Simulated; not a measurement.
CH$_{7}$ClOSi: geometry relaxation (part 1 of 5)

System: CH$_{7}$ClOSi.
Method: RKS PBE0-D4/def2-TZVP.

The geometry is a transition state displaced along its imaginary mode. The reaction was set up to form Si1–Cl7 and O2–H6 and to break Si1–O2 and H6–Cl7 (atoms counted from 1 in the order of the input); sticks are drawn by distance alone. Figures and captions count atoms from 1; the log counts them from 0 in places.

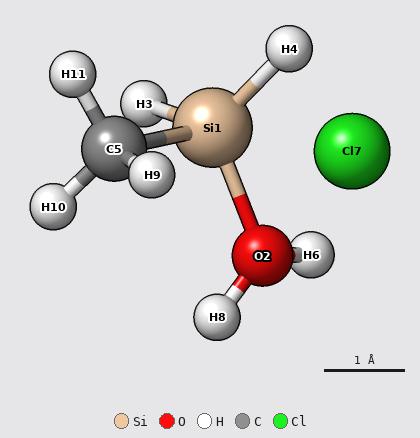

Figure 1. The input geometry (ball-and-stick view, seen at a tilt; atoms are numbered from 1 in the order of the input). Bond lengths as drawn: C–H 1.09 to 1.10 Å, C–Si 1.89 Å, H–O 0.98 to 1.04 Å, H–Si 1.48 to 1.49 Å and O–Si 1.74 Å.

## Summary

| quantity | value |
| --- | --- |
| outcome | converged |
| total energy | −23591.3154 eV |
| mean-field energy | −23591.1498 eV |
| dispersion energy | −0.1656 eV |
| SCF solution under orbital rotations | stable |
| largest force (length of the vector) at the end | 0.003 eV/Å |
| dipole moment | 2.99 D |
| hardware | 4 threads of Arm Neoverse V1, 23 GiB of memory available, shared host |
| wall time | 4.2 min (CPU time 16 min) |
| peak memory | 0.43 GiB |

## Input file
```yaml
crystal:
  periodic: [false, false, false]
  atoms:
    - {symbol: Si, position_ang: [-0.310506, 0.304252, -0.459964]}
    - {symbol: O, position_ang: [1.189296, 0.607365, 0.358482]}
    - {symbol: H, position_ang: [-0.172533, -0.381699, -1.779797]}
    - {symbol: H, position_ang: [-1.286039, 1.396009, -0.267721]}
    - {symbol: C, position_ang: [-0.859897, -1.080039, 0.696803]}
    - {symbol: H, position_ang: [1.636870, 1.279133, -0.304070]}
    - {symbol: Cl, position_ang: [1.035335, 2.132079, -1.750258]}
    - {symbol: H, position_ang: [1.729782, -0.118044, 0.734129]}
    - {symbol: H, position_ang: [-0.915926, -0.762811, 1.741299]}
    - {symbol: H, position_ang: [-0.192214, -1.947490, 0.630156]}
    - {symbol: H, position_ang: [-1.854066, -1.428555, 0.401042]}
basis:
  gaussian: {orbitals: def2-TZVP}
hamiltonian: {xc: pbe0, dispersion: d4}
relax: {f_tol: 0.005, max_steps: 200}
```

Launched with:
```bash
dft run in.yaml --threads 4 --pin off --events-out ev --progress --plain --max-ram 9574MiB
```

## Log
```
Functional definition: PBE0
  name "PBE0"
  cite "Adamo & Barone, J. Chem. Phys. 110, 6158 (1999) doi:10.1063/1.478522"
  cite "Perdew, Burke & Ernzerhof, Phys. Rev. Lett. 77, 3865 (1996) doi:10.1103/PhysRevLett.77.3865"
  parent pbe
  parameter a = 0.25
  parameter kappa = 0.804
  parameter beta = 0.06672455060314922
  exchange = (1 - a)*pbe_x(kappa = kappa, mu = beta*pi^2/3) + a*exact_x
  correlation = pbe_c(beta = beta)
1175 factors; their error is unknown
mean field evaluation 1: about -23582.6484 eV, gradient 6.2e1 eV
mean field evaluation 2: about -23579.4995 eV, gradient 7.1e1 eV
mean field evaluation 4: about -23590.0099 eV, gradient 3.6e0 eV
mean field evaluation 8: about -23590.0353 eV, gradient 3.1e-2 eV
mean field evaluation 16: about -23590.1047 eV, gradient 4.9e-5 eV
mean field -23590.10465393 eV, -866.9203560848 hartree, gradient 4.9e-5 eV, S^2 0.000000; 0 other end points of the search recorded, 0 dependent functions left out
the calculation of the forces begins
reference -23590.10468467 eV, -866.9203572145 hartree; 26, 26 occupied and 152, 152 virtual orbitals, 1175 factors
relax step   1: F+E_penalty+E_count = -23590.28689220 eV  Δ(F+E_penalty+E_count) = +0.000e0 eV  max|allowed force component| = 1.297e0 eV/Å  Δτ_max = 0.0000 Å  (27 SCF iters, accepted)
these checks for a lower state are left out or cut short: starts, cluster_reference, orbital_swaps, neighbouring_geometries, increment
1175 factors; their error is unknown
mean field -23590.17577448 eV, -866.9229697166 hartree, gradient 1.3e-5 eV, S^2 0.000000; 0 other end points of the search recorded, 0 dependent functions left out
the calculation of the forces begins
reference -23590.17580536 eV, -866.9229708516 hartree; 26, 26 occupied and 152, 152 virtual orbitals, 1175 factors
relax step   2: F+E_penalty+E_count = -23590.35656062 eV  Δ(F+E_penalty+E_count) = -6.967e-2 eV  max|allowed force component| = 7.588e-1 eV/Å  Δτ_max = 0.0701 Å  (30 SCF iters, accepted)
[... from here on the SCF iterations and repeated set-up lines of each step are left out, up to the last step ...]
relax step   3: F+E_penalty+E_count = -23590.49022315 eV  Δ(F+E_penalty+E_count) = -1.337e-1 eV  max|allowed force component| = 1.133e0 eV/Å  Δτ_max = 0.1805 Å  (29 SCF iters, accepted)
relax step   4: F+E_penalty+E_count = -23590.65986742 eV  Δ(F+E_penalty+E_count) = -1.696e-1 eV  max|allowed force component| = 1.408e0 eV/Å  Δτ_max = 0.1944 Å  (31 SCF iters, accepted)
relax step   5: F+E_penalty+E_count = -23590.90989128 eV  Δ(F+E_penalty+E_count) = -2.500e-1 eV  max|allowed force component| = 2.518e0 eV/Å  Δτ_max = 0.1922 Å  (37 SCF iters, accepted)
relax step   6: F+E_penalty+E_count = -23591.15444295 eV  Δ(F+E_penalty+E_count) = -2.446e-1 eV  max|allowed force component| = 6.626e-1 eV/Å  Δτ_max = 0.2000 Å  (30 SCF iters, accepted)
relax step   7: F+E_penalty+E_count = -23591.20521728 eV  Δ(F+E_penalty+E_count) = -5.077e-2 eV  max|allowed force component| = 5.973e-1 eV/Å  Δτ_max = 0.1959 Å  (29 SCF iters, accepted)
relax step   8: F+E_penalty+E_count = -23591.21316816 eV  Δ(F+E_penalty+E_count) = -7.951e-3 eV  max|allowed force component| = 4.220e-1 eV/Å  Δτ_max = 0.2000 Å  (30 SCF iters, accepted)
relax step   9: F+E_penalty+E_count = -23591.22785010 eV  Δ(F+E_penalty+E_count) = -1.468e-2 eV  max|allowed force component| = 5.736e-1 eV/Å  Δτ_max = 0.1665 Å  (29 SCF iters, accepted)
relax step  10: F+E_penalty+E_count = -23591.25307014 eV  Δ(F+E_penalty+E_count) = -2.522e-2 eV  max|allowed force component| = 1.127e-1 eV/Å  Δτ_max = 0.1543 Å  (30 SCF iters, accepted)
relax step  11: F+E_penalty+E_count = -23591.25723218 eV  Δ(F+E_penalty+E_count) = -4.162e-3 eV  max|allowed force component| = 4.700e-2 eV/Å  Δτ_max = 0.0963 Å  (30 SCF iters, accepted)
relax step  12: F+E_penalty+E_count = -23591.25966144 eV  Δ(F+E_penalty+E_count) = -2.429e-3 eV  max|allowed force component| = 2.390e-1 eV/Å  Δτ_max = 0.1911 Å  (29 SCF iters, accepted)
relax step  13: F+E_penalty+E_count = -23591.26216258 eV  Δ(F+E_penalty+E_count) = -2.501e-3 eV  max|allowed force component| = 2.096e-1 eV/Å  Δτ_max = 0.0746 Å  (30 SCF iters, accepted)
relax step  14: F+E_penalty+E_count = -23591.26419233 eV  Δ(F+E_penalty+E_count) = -2.030e-3 eV  max|allowed force component| = 7.438e-2 eV/Å  Δτ_max = 0.0282 Å  (30 SCF iters, accepted)
relax step  15: F+E_penalty+E_count = -23591.26499153 eV  Δ(F+E_penalty+E_count) = -7.992e-4 eV  max|allowed force component| = 6.607e-2 eV/Å  Δτ_max = 0.0502 Å  (30 SCF iters, accepted)
relax step  16: F+E_penalty+E_count = -23591.26663585 eV  Δ(F+E_penalty+E_count) = -1.644e-3 eV  max|allowed force component| = 3.235e-2 eV/Å  Δτ_max = 0.0917 Å  (30 SCF iters, accepted)
relax step  17: F+E_penalty+E_count = -23591.26791004 eV  Δ(F+E_penalty+E_count) = -1.274e-3 eV  max|allowed force component| = 1.953e-1 eV/Å  Δτ_max = 0.1964 Å  (29 SCF iters, accepted)
relax step  18: F+E_penalty+E_count = -23591.26920160 eV  Δ(F+E_penalty+E_count) = -1.292e-3 eV  max|allowed force component| = 6.928e-2 eV/Å  Δτ_max = 0.0181 Å  (31 SCF iters, accepted)
relax step  19: F+E_penalty+E_count = -23591.26922255 eV  Δ(F+E_penalty+E_count) = -2.095e-5 eV  max|allowed force component| = 8.756e-2 eV/Å  Δτ_max = 0.0140 Å  (30 SCF iters, accepted)
relax step  20: F+E_penalty+E_count = -23591.27069396 eV  Δ(F+E_penalty+E_count) = -1.471e-3 eV  max|allowed force component| = 7.028e-2 eV/Å  Δτ_max = 0.1261 Å  (28 SCF iters, accepted)
relax step  21: F+E_penalty+E_count = -23591.27073596 eV  Δ(F+E_penalty+E_count) = -4.200e-5 eV  max|allowed force component| = 2.620e-1 eV/Å  Δτ_max = 0.1957 Å  (28 SCF iters, accepted)
relax step  22: F+E_penalty+E_count = -23591.27223920 eV  Δ(F+E_penalty+E_count) = -1.503e-3 eV  max|allowed force component| = 7.100e-2 eV/Å  Δτ_max = 0.0266 Å  (31 SCF iters, accepted)
relax step  23: F+E_penalty+E_count = -23591.27265586 eV  Δ(F+E_penalty+E_count) = -4.167e-4 eV  max|allowed force component| = 1.520e-2 eV/Å  Δτ_max = 0.0202 Å  (32 SCF iters, accepted)
relax step  24: F+E_penalty+E_count = -23591.27297509 eV  Δ(F+E_penalty+E_count) = -3.192e-4 eV  max|allowed force component| = 9.193e-3 eV/Å  Δτ_max = 0.0541 Å  (30 SCF iters, accepted)
relax step  25: F+E_penalty+E_count = -23591.27264139 eV  Δ(F+E_penalty+E_count) = +3.337e-4 eV  max|allowed force component| = 1.937e-1 eV/Å  Δτ_max = 0.1824 Å  (28 SCF iters, rejected (line search))
relax step  26: F+E_penalty+E_count = -23591.27337099 eV  Δ(F+E_penalty+E_count) = -3.959e-4 eV  max|allowed force component| = 4.438e-2 eV/Å  Δτ_max = 0.0883 Å  (30 SCF iters, accepted)
relax step  27: F+E_penalty+E_count = -23591.27347508 eV  Δ(F+E_penalty+E_count) = -1.041e-4 eV  max|allowed force component| = 1.037e-1 eV/Å  Δτ_max = 0.0955 Å  (29 SCF iters, accepted)
relax step  28: F+E_penalty+E_count = -23591.27372011 eV  Δ(F+E_penalty+E_count) = -2.450e-4 eV  max|allowed force component| = 3.399e-2 eV/Å  Δτ_max = 0.0053 Å  (31 SCF iters, accepted)
relax step  29: F+E_penalty+E_count = -23591.27387970 eV  Δ(F+E_penalty+E_count) = -1.596e-4 eV  max|allowed force component| = 1.430e-2 eV/Å  Δτ_max = 0.0185 Å  (31 SCF iters, accepted)
relax step  30: F+E_penalty+E_count = -23591.27412579 eV  Δ(F+E_penalty+E_count) = -2.461e-4 eV  max|allowed force component| = 1.022e-2 eV/Å  Δτ_max = 0.0606 Å  (30 SCF iters, accepted)
relax step  31: F+E_penalty+E_count = -23591.27357665 eV  Δ(F+E_penalty+E_count) = +5.491e-4 eV  max|allowed force component| = 2.334e-1 eV/Å  Δτ_max = 0.1969 Å  (29 SCF iters, rejected (line search))
relax step  32: F+E_penalty+E_count = -23591.27442704 eV  Δ(F+E_penalty+E_count) = -3.012e-4 eV  max|allowed force component| = 5.595e-2 eV/Å  Δτ_max = 0.0961 Å  (29 SCF iters, accepted)
relax step  33: F+E_penalty+E_count = -23591.27438851 eV  Δ(F+E_penalty+E_count) = +3.852e-5 eV  max|allowed force component| = 1.452e-1 eV/Å  Δτ_max = 0.0981 Å  (29 SCF iters, rejected (line search))
relax step  34: F+E_penalty+E_count = -23591.27468378 eV  Δ(F+E_penalty+E_count) = -2.567e-4 eV  max|allowed force component| = 1.415e-2 eV/Å  Δτ_max = 0.0476 Å  (31 SCF iters, accepted)
relax step  35: F+E_penalty+E_count = -23591.27490709 eV  Δ(F+E_penalty+E_count) = -2.233e-4 eV  max|allowed force component| = 1.098e-2 eV/Å  Δτ_max = 0.0489 Å  (31 SCF iters, accepted)
relax step  36: F+E_penalty+E_count = -23591.27520726 eV  Δ(F+E_penalty+E_count) = -3.002e-4 eV  max|allowed force component| = 4.109e-2 eV/Å  Δτ_max = 0.0735 Å  (29 SCF iters, accepted)
relax step  37: F+E_penalty+E_count = -23591.27543679 eV  Δ(F+E_penalty+E_count) = -2.295e-4 eV  max|allowed force component| = 1.112e-1 eV/Å  Δτ_max = 0.1112 Å  (29 SCF iters, accepted)
relax step  38: F+E_penalty+E_count = -23591.27571070 eV  Δ(F+E_penalty+E_count) = -2.739e-4 eV  max|allowed force component| = 6.632e-2 eV/Å  Δτ_max = 0.0181 Å  (32 SCF iters, accepted)
relax step  39: F+E_penalty+E_count = -23591.27633311 eV  Δ(F+E_penalty+E_count) = -6.224e-4 eV  max|allowed force component| = 2.139e-2 eV/Å  Δτ_max = 0.0955 Å  (30 SCF iters, accepted)
relax step  40: F+E_penalty+E_count = -23591.27682138 eV  Δ(F+E_penalty+E_count) = -4.883e-4 eV  max|allowed force component| = 1.648e-1 eV/Å  Δτ_max = 0.1949 Å  (29 SCF iters, accepted)
relax step  41: F+E_penalty+E_count = -23591.27751291 eV  Δ(F+E_penalty+E_count) = -6.915e-4 eV  max|allowed force component| = 7.686e-2 eV/Å  Δτ_max = 0.0303 Å  (32 SCF iters, accepted)
relax step  42: F+E_penalty+E_count = -23591.27833780 eV  Δ(F+E_penalty+E_count) = -8.249e-4 eV  max|allowed force component| = 5.274e-2 eV/Å  Δτ_max = 0.1167 Å  (30 SCF iters, accepted)
relax step  43: F+E_penalty+E_count = -23591.27922672 eV  Δ(F+E_penalty+E_count) = -8.889e-4 eV  max|allowed force component| = 1.605e-1 eV/Å  Δτ_max = 0.1959 Å  (29 SCF iters, accepted)
relax step  44: F+E_penalty+E_count = -23591.28019240 eV  Δ(F+E_penalty+E_count) = -9.657e-4 eV  max|allowed force component| = 1.327e-1 eV/Å  Δτ_max = 0.1048 Å  (30 SCF iters, accepted)
relax step  45: F+E_penalty+E_count = -23591.28139298 eV  Δ(F+E_penalty+E_count) = -1.201e-3 eV  max|allowed force component| = 1.284e-1 eV/Å  Δτ_max = 0.1568 Å  (30 SCF iters, accepted)
relax step  46: F+E_penalty+E_count = -23591.28204077 eV  Δ(F+E_penalty+E_count) = -6.478e-4 eV  max|allowed force component| = 1.068e-1 eV/Å  Δτ_max = 0.0979 Å  (29 SCF iters, accepted)
relax step  47: F+E_penalty+E_count = -23591.28242160 eV  Δ(F+E_penalty+E_count) = -3.808e-4 eV  max|allowed force component| = 9.429e-2 eV/Å  Δτ_max = 0.0331 Å  (31 SCF iters, accepted)
relax step  48: F+E_penalty+E_count = -23591.28321370 eV  Δ(F+E_penalty+E_count) = -7.921e-4 eV  max|allowed force component| = 4.481e-2 eV/Å  Δτ_max = 0.0867 Å  (30 SCF iters, accepted)
relax step  49: F+E_penalty+E_count = -23591.28338771 eV  Δ(F+E_penalty+E_count) = -1.740e-4 eV  max|allowed force component| = 8.024e-2 eV/Å  Δτ_max = 0.0536 Å  (30 SCF iters, accepted)
relax step  50: F+E_penalty+E_count = -23591.28362001 eV  Δ(F+E_penalty+E_count) = -2.323e-4 eV  max|allowed force component| = 4.988e-2 eV/Å  Δτ_max = 0.0213 Å  (31 SCF iters, accepted)
relax step  51: F+E_penalty+E_count = -23591.28372434 eV  Δ(F+E_penalty+E_count) = -1.043e-4 eV  max|allowed force component| = 2.373e-2 eV/Å  Δτ_max = 0.0103 Å  (32 SCF iters, accepted)
relax step  52: F+E_penalty+E_count = -23591.28383572 eV  Δ(F+E_penalty+E_count) = -1.114e-4 eV  max|allowed force component| = 9.092e-3 eV/Å  Δτ_max = 0.0242 Å  (31 SCF iters, accepted)
relax step  53: F+E_penalty+E_count = -23591.28391764 eV  Δ(F+E_penalty+E_count) = -8.193e-5 eV  max|allowed force component| = 3.395e-2 eV/Å  Δτ_max = 0.0419 Å  (30 SCF iters, accepted)
relax step  54: F+E_penalty+E_count = -23591.28395621 eV  Δ(F+E_penalty+E_count) = -3.857e-5 eV  max|allowed force component| = 2.588e-2 eV/Å  Δτ_max = 0.0194 Å  (31 SCF iters, accepted)
relax step  55: F+E_penalty+E_count = -23591.28400269 eV  Δ(F+E_penalty+E_count) = -4.648e-5 eV  max|allowed force component| = 2.476e-2 eV/Å  Δτ_max = 0.0271 Å  (30 SCF iters, accepted)
relax step  56: F+E_penalty+E_count = -23591.28393105 eV  Δ(F+E_penalty+E_count) = +7.165e-5 eV  max|allowed force component| = 1.197e-1 eV/Å  Δτ_max = 0.0795 Å  (30 SCF iters, rejected (line search))
relax step  57: F+E_penalty+E_count = -23591.28407846 eV  Δ(F+E_penalty+E_count) = -7.577e-5 eV  max|allowed force component| = 1.280e-2 eV/Å  Δτ_max = 0.0384 Å  (30 SCF iters, accepted)
relax step  58: F+E_penalty+E_count = -23591.28381712 eV  Δ(F+E_penalty+E_count) = +2.613e-4 eV  max|allowed force component| = 1.705e-1 eV/Å  Δτ_max = 0.0975 Å  (29 SCF iters, rejected (line search))
relax step  59: F+E_penalty+E_count = -23591.28417756 eV  Δ(F+E_penalty+E_count) = -9.910e-5 eV  max|allowed force component| = 3.026e-2 eV/Å  Δτ_max = 0.0438 Å  (30 SCF iters, accepted)
relax step  60: F+E_penalty+E_count = -23591.28422617 eV  Δ(F+E_penalty+E_count) = -4.861e-5 eV  max|allowed force component| = 9.346e-2 eV/Å  Δτ_max = 0.0490 Å  (29 SCF iters, accepted)
relax step  61: F+E_penalty+E_count = -23591.28434203 eV  Δ(F+E_penalty+E_count) = -1.159e-4 eV  max|allowed force component| = 6.665e-2 eV/Å  Δτ_max = 0.0038 Å  (32 SCF iters, accepted)
relax step  62: F+E_penalty+E_count = -23591.28403514 eV  Δ(F+E_penalty+E_count) = +3.069e-4 eV  max|allowed force component| = 7.658e-2 eV/Å  Δτ_max = 0.0716 Å  (29 SCF iters, rejected (line search))
relax step  63: F+E_penalty+E_count = -23591.28470383 eV  Δ(F+E_penalty+E_count) = -3.618e-4 eV  max|allowed force component| = 2.155e-2 eV/Å  Δτ_max = 0.0346 Å  (30 SCF iters, accepted)
relax step  64: F+E_penalty+E_count = -23591.28509673 eV  Δ(F+E_penalty+E_count) = -3.929e-4 eV  max|allowed force component| = 1.147e-1 eV/Å  Δτ_max = 0.0549 Å  (30 SCF iters, accepted)
relax step  65: F+E_penalty+E_count = -23591.28393218 eV  Δ(F+E_penalty+E_count) = +1.165e-3 eV  max|allowed force component| = 4.152e-1 eV/Å  Δτ_max = 0.0829 Å  (30 SCF iters, rejected (line search))
relax step  66: F+E_penalty+E_count = -23591.28575382 eV  Δ(F+E_penalty+E_count) = -6.571e-4 eV  max|allowed force component| = 1.034e-1 eV/Å  Δτ_max = 0.0394 Å  (30 SCF iters, accepted)
relax step  67: F+E_penalty+E_count = -23591.28666841 eV  Δ(F+E_penalty+E_count) = -9.146e-4 eV  max|allowed force component| = 1.030e-1 eV/Å  Δτ_max = 0.0416 Å  (30 SCF iters, accepted)
relax step  68: F+E_penalty+E_count = -23591.28802516 eV  Δ(F+E_penalty+E_count) = -1.357e-3 eV  max|allowed force component| = 1.867e-1 eV/Å  Δτ_max = 0.0603 Å  (30 SCF iters, accepted)
relax step  69: F+E_penalty+E_count = -23591.28766359 eV  Δ(F+E_penalty+E_count) = +3.616e-4 eV  max|allowed force component| = 4.533e-1 eV/Å  Δτ_max = 0.0925 Å  (30 SCF iters, rejected (line search))
relax step  70: F+E_penalty+E_count = -23591.29013552 eV  Δ(F+E_penalty+E_count) = -2.110e-3 eV  max|allowed force component| = 1.307e-1 eV/Å  Δτ_max = 0.0463 Å  (30 SCF iters, accepted)
relax step  71: F+E_penalty+E_count = -23591.29248571 eV  Δ(F+E_penalty+E_count) = -2.350e-3 eV  max|allowed force component| = 9.109e-2 eV/Å  Δτ_max = 0.0455 Å  (29 SCF iters, accepted)
relax step  72: F+E_penalty+E_count = -23591.29636686 eV  Δ(F+E_penalty+E_count) = -3.881e-3 eV  max|allowed force component| = 1.048e-1 eV/Å  Δτ_max = 0.0712 Å  (30 SCF iters, accepted)
relax step  73: F+E_penalty+E_count = -23591.29673585 eV  Δ(F+E_penalty+E_count) = -3.690e-4 eV  max|allowed force component| = 6.227e-1 eV/Å  Δτ_max = 0.1059 Å  (29 SCF iters, accepted)
relax step  74: F+E_penalty+E_count = -23591.30546073 eV  Δ(F+E_penalty+E_count) = -8.725e-3 eV  max|allowed force component| = 2.593e-1 eV/Å  Δτ_max = 0.0707 Å  (30 SCF iters, accepted)
relax step  75: F+E_penalty+E_count = -23591.30588801 eV  Δ(F+E_penalty+E_count) = -4.273e-4 eV  max|allowed force component| = 2.069e-1 eV/Å  Δτ_max = 0.0921 Å  (30 SCF iters, accepted)
relax step  76: F+E_penalty+E_count = -23591.30807398 eV  Δ(F+E_penalty+E_count) = -2.186e-3 eV  max|allowed force component| = 1.825e-1 eV/Å  Δτ_max = 0.1213 Å  (29 SCF iters, accepted)
relax step  77: F+E_penalty+E_count = -23591.28979199 eV  Δ(F+E_penalty+E_count) = +1.828e-2 eV  max|allowed force component| = 1.026e0 eV/Å  Δτ_max = 0.1742 Å  (28 SCF iters, rejected (line search))
relax step  78: F+E_penalty+E_count = -23591.31327751 eV  Δ(F+E_penalty+E_count) = -5.204e-3 eV  max|allowed force component| = 5.968e-2 eV/Å  Δτ_max = 0.0437 Å  (30 SCF iters, accepted)
relax step  79: F+E_penalty+E_count = -23591.31372239 eV  Δ(F+E_penalty+E_count) = -4.449e-4 eV  max|allowed force component| = 3.907e-2 eV/Å  Δτ_max = 0.0506 Å  (30 SCF iters, accepted)
relax step  80: F+E_penalty+E_count = -23591.31409500 eV  Δ(F+E_penalty+E_count) = -3.726e-4 eV  max|allowed force component| = 5.839e-2 eV/Å  Δτ_max = 0.0397 Å  (30 SCF iters, accepted)
relax step  81: F+E_penalty+E_count = -23591.31442601 eV  Δ(F+E_penalty+E_count) = -3.310e-4 eV  max|allowed force component| = 4.696e-2 eV/Å  Δτ_max = 0.0727 Å  (30 SCF iters, accepted)
relax step  82: F+E_penalty+E_count = -23591.31461907 eV  Δ(F+E_penalty+E_count) = -1.931e-4 eV  max|allowed force component| = 4.029e-2 eV/Å  Δτ_max = 0.0218 Å  (31 SCF iters, accepted)
relax step  83: F+E_penalty+E_count = -23591.31485570 eV  Δ(F+E_penalty+E_count) = -2.366e-4 eV  max|allowed force component| = 2.562e-2 eV/Å  Δτ_max = 0.0353 Å  (30 SCF iters, accepted)
relax step  84: F+E_penalty+E_count = -23591.31508261 eV  Δ(F+E_penalty+E_count) = -2.269e-4 eV  max|allowed force component| = 2.575e-2 eV/Å  Δτ_max = 0.0645 Å  (29 SCF iters, accepted)
relax step  85: F+E_penalty+E_count = -23591.31515913 eV  Δ(F+E_penalty+E_count) = -7.652e-5 eV  max|allowed force component| = 2.806e-2 eV/Å  Δτ_max = 0.0373 Å  (30 SCF iters, accepted)
relax step  86: F+E_penalty+E_count = -23591.31522258 eV  Δ(F+E_penalty+E_count) = -6.345e-5 eV  max|allowed force component| = 3.026e-2 eV/Å  Δτ_max = 0.0344 Å  (31 SCF iters, accepted)
relax step  87: F+E_penalty+E_count = -23591.31529126 eV  Δ(F+E_penalty+E_count) = -6.868e-5 eV  max|allowed force component| = 1.985e-2 eV/Å  Δτ_max = 0.0262 Å  (31 SCF iters, accepted)
relax step  88: F+E_penalty+E_count = -23591.31533886 eV  Δ(F+E_penalty+E_count) = -4.760e-5 eV  max|allowed force component| = 1.800e-2 eV/Å  Δτ_max = 0.0200 Å  (31 SCF iters, accepted)
relax step  89: F+E_penalty+E_count = -23591.31536821 eV  Δ(F+E_penalty+E_count) = -2.935e-5 eV  max|allowed force component| = 1.079e-2 eV/Å  Δτ_max = 0.0244 Å  (31 SCF iters, accepted)
relax step  90: F+E_penalty+E_count = -23591.31538386 eV  Δ(F+E_penalty+E_count) = -1.565e-5 eV  max|allowed force component| = 1.584e-2 eV/Å  Δτ_max = 0.0550 Å  (29 SCF iters, accepted)
relax step  91: F+E_penalty+E_count = -23591.31539593 eV  Δ(F+E_penalty+E_count) = -1.207e-5 eV  max|allowed force component| = 5.081e-3 eV/Å  Δτ_max = 0.0121 Å  (32 SCF iters, accepted)
relax step  92: F+E_penalty+E_count = -23591.31540367 eV  Δ(F+E_penalty+E_count) = -7.743e-6 eV  max|allowed force component| = 4.637e-3 eV/Å  Δτ_max = 0.0171 Å  (31 SCF iters, accepted)
relax step  93: F+E_penalty+E_count = -23591.31541110 eV  Δ(F+E_penalty+E_count) = -7.426e-6 eV  max|allowed force component| = 4.094e-3 eV/Å  Δτ_max = 0.0251 Å  (31 SCF iters, accepted)
relax step  94: F+E_penalty+E_count = -23591.31541328 eV  Δ(F+E_penalty+E_count) = -2.184e-6 eV  max|allowed force component| = 3.616e-3 eV/Å  Δτ_max = 0.0062 Å  (32 SCF iters, accepted)
these checks for a lower state are left out or cut short: starts, cluster_reference, orbital_swaps, neighbouring_geometries, increment
1175 factors; their error is unknown
mean field evaluation 672: about -23591.1497 eV, gradient 2.8e-1 eV
mean field -23591.14979339 eV, -866.9587642513 hartree, gradient 1.1e-5 eV, S^2 0.000000; 0 other end points of the search recorded, 0 dependent functions left out
the calculation of the forces begins
reference -23591.14982620 eV, -866.9587654573 hartree; 26, 26 occupied and 152, 152 virtual orbitals, 1175 factors
relax step  95: F+E_penalty+E_count = -23591.31541512 eV  Δ(F+E_penalty+E_count) = -1.832e-6 eV  max|allowed force component| = 2.075e-3 eV/Å  Δτ_max = 0.0059 Å  (32 SCF iters, accepted)
```
